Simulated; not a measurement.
# The band structure of MnRh by spin

MnRh (space group Pm3̄m, No. 221), with a = 3.044 Å. Calculated with the r²SCAN functional (a plane-wave cutoff of 500 eV and 14 × 14 × 14 k-points). The cell of 2 atoms carries a moment of 4.21 μB. Zero is the Fermi level, the same for both spins.

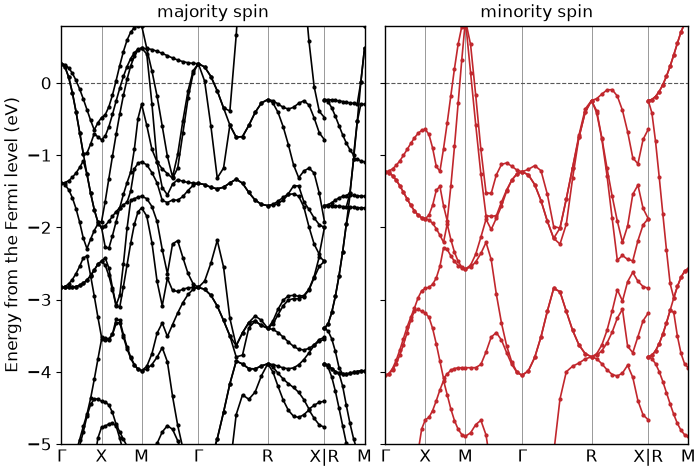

Three majority bands cross the Fermi level. Two minority bands cross the Fermi level. The bands are those of this one magnetic state; whether another order of the moments lies lower isn't tested here. Spin–orbit coupling isn't included.

Run time: 29 s on 2 threads of Arm Neoverse V2, shared host (SCF, bands and DOS, r2SCAN, spin-polarised, MnRh, 2 atoms, k-mesh 14×14×14, cutoff 500 eV, dense mesh 18×18×18).
